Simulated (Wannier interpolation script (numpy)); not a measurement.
# Spin Hall conductivity of Zr

Zirconium (Zr), hexagonal, space group P6₃/mmc (No. 194), a = 3.232 Å and c = 5.147 Å. Bands with spin–orbit coupling from PBE in Quantum ESPRESSO were turned into Wannier functions on 5 × 5 × 3 k-points and interpolated to 70 × 70 × 42 for the sum, with Fermi occupations at 300 K. σ^z_xy is the flow along x of spin along z, driven by a field along y. Values are in (ħ/e) S/cm and double in the other common unit, ħ/2e. Here x lies along a and z along c.

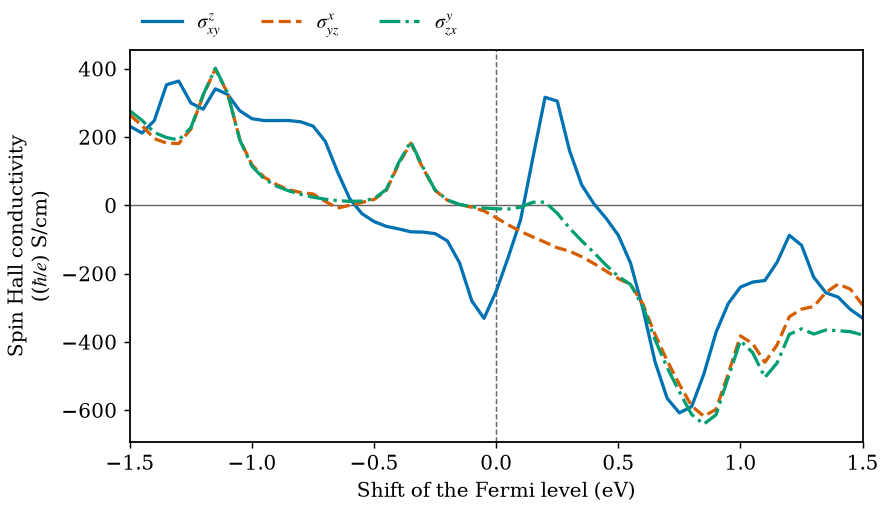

The component σ^z_xy of the neutral crystal, at zero shift, is −251 (ħ/e) S/cm. It is sensitive to the filling: within 0.1 eV to either side it ranges from −331 to −41 (ħ/e) S/cm. σ^z_xy changes sign at about −0.60, +0.10 and +0.40 eV. σ^z_xy lies farthest from zero at +0.75 eV, with −607 (ħ/e) S/cm. Other potentials or Wannier functions can move such values by a tenth or more. Small kinks in the curve can come from the finite mesh. The other components shown are σ^x_yz = −36 and σ^y_zx = −10 (ħ/e) S/cm at the Fermi level, so the response depends on how spin and current lie to the crystal axes. Across the transition series the intrinsic value tends to be negative up to about half filling of the d shell and positive beyond. Zr, with 4 valence electrons, follows that rule. The bands are held fixed while the Fermi level moves. This is the intrinsic part alone; skew scattering and side jump are left out.

Values given without a source come from calculations.

Wall times in the study that this comes from, which may hold more runs than are used here (PBE, spin-orbit, Zr, 2 atoms, cutoff 761.9 eV), on shared hosts:

| program | run | k-mesh | hardware | wall time |
| --- | --- | --- | --- | --- |
| Quantum ESPRESSO's pw.x | SCF | 8×8×4 | 4 MPI ranks of Arm Neoverse V1 | 28 s |
| Quantum ESPRESSO's pw.x | states at fixed density | 5×5×3 | 4 MPI ranks of Arm Neoverse V1 | 1.9 min |
| Wannier interpolation script | sums over meshes up to 70×70×42 | 5×5×3 | 4 threads of Arm Neoverse V1 | 30 s |

Each time is that of one step. Some steps read the files of earlier runs, which need not all be listed here.
